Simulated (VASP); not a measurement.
# Band structure of MoSi₂, by element

MoSi₂ in the tetragonal space group I4/mmm, a = 3.178 Å and c = 7.790 Å. Calculated in VASP with the PBE functional and spin–orbit coupling (8 × 8 × 8 k-points). The size of the dots shows how much of each state lies on each element, as shares of the weight projected on atoms.

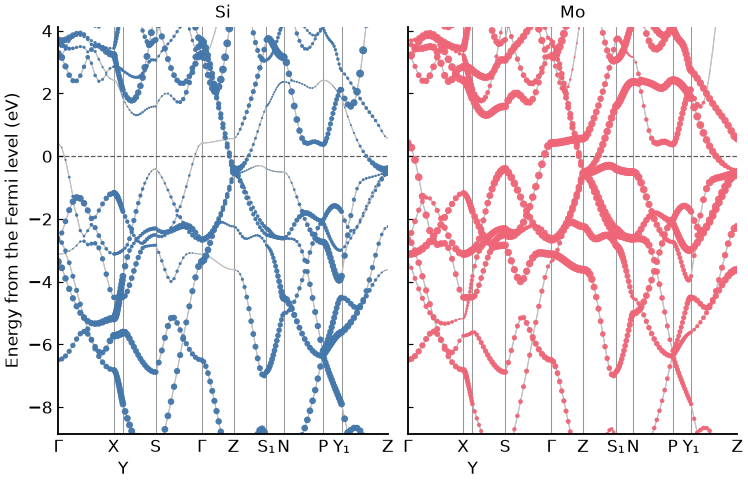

Within 0.3 eV of the Fermi level the states on these lines have 72 % of their weight on Mo and 28 % on Si.

Run time: 3.1 min on 2 MPI ranks of AMD EPYC 7R43 (Zen 3), shared host (VASP, SCF and bands, PBE+D3(BJ), spin-orbit, Si2Mo, 3 atoms, k-mesh 8×8×8, cutoff 400 eV).
